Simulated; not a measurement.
# Neighbours in RbBr, shell by shell

RbBr, cubic, space group Pm3̄m (No. 221); a = 3.968 Å. Cell and atoms were relaxed with LDA.

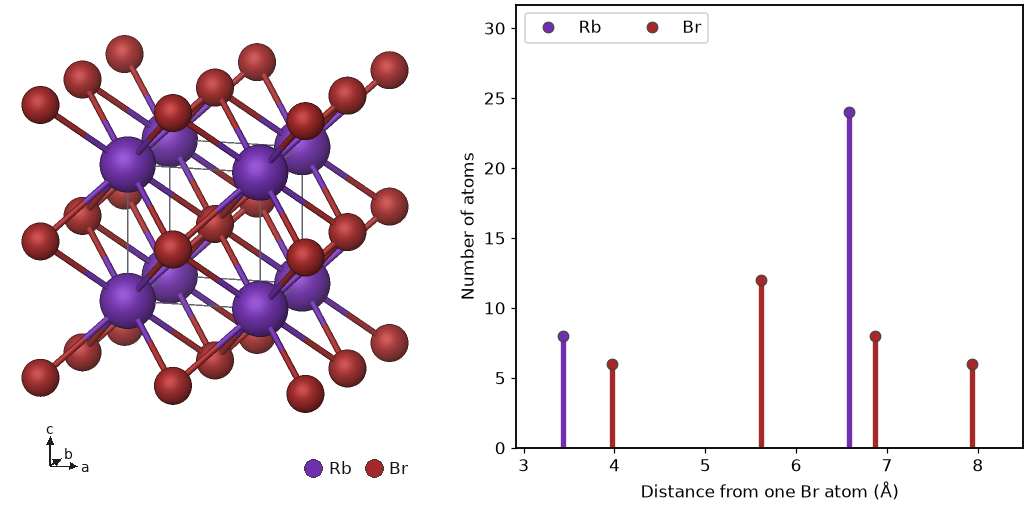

Counting outward from one Br, the atoms come in shells: 8 Rb at 3.44 Å, 6 Br at 3.97 Å, 12 Br at 5.61 Å and 24 Rb at 6.58 Å. These are the distances at which a pair distribution function of the crystal peaks. The nearest other Br atoms lie 3.97 Å away, 1.15 times as far as the first shell.

| distance (Å) | element | atoms |
| --- | --- | --- |
| 3.436 | Rb | 8 |
| 3.968 | Br | 6 |
| 5.611 | Br | 12 |
| 6.579 | Rb | 24 |
| 6.872 | Br | 8 |
| 7.935 | Br | 6 |

RbBr normally takes another structure (Fm3̄m).

Measured cost: 3.2 s on 2 threads of Arm Neoverse V2, shared host (cell relaxation, LDA, RbBr, 2 atoms, k-mesh 6×6×6, cutoff 420 eV).
